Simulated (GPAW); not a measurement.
# XANES of TiPd₃ at the Pd L₃ edge

TiPd₃ (space group Pm3̄m, No. 221), with a = 3.820 Å. The absorbing Pd atom has four Ti at 2.70 Å and eight Pd at 2.70 Å as nearest neighbours. GPAW gave the spectrum, with LDA and dipole transitions into the empty bands. One of the 16 atoms of the repeated cell carries a core hole, and the excited electron sits in the lowest empty state. Each line is drawn as a Gaussian of 2.25 eV full width that widens to 3.5 eV at 25 eV.

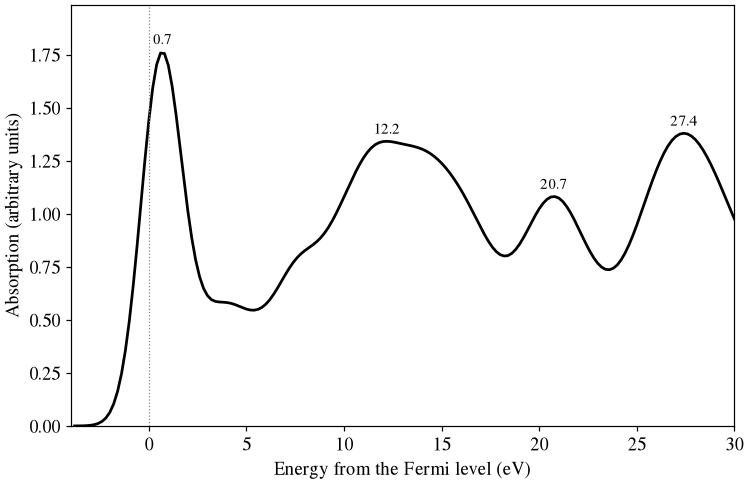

From a 2p level the dipole rule allows empty d and s states of the Pd atom; the d states dominate as a rule. The curve peaks 0.7 eV above the Fermi level; further maxima stand at 12.2 eV, 20.7 eV and 27.4 eV (76 %, 61 % and 78 % of its height). It climbs through half its greatest height at −0.6 eV. Only the L₃ part is shown: the L₂ edge isn't added. Only 6.6 Å part a hole from its images, so a larger cell could change the shape somewhat.

Unless a measurement is named, the values are calculated.

Measured cost of the runs behind these results (GPAW, LDA, TiPd3, cutoff 430 eV), all on 4 MPI ranks of Arm Neoverse V2, shared host:

| run | atoms | k-mesh | spectrum's k-mesh | empty bands | core hole | wall time |
| --- | --- | --- | --- | --- | --- | --- |
| SCF | 4 | 7×7×7 | – | – | – | 14 s |
| core-level spectrum | 16 | 4×4×4 | 5×5×5 | 215 | XCH | 10 min |
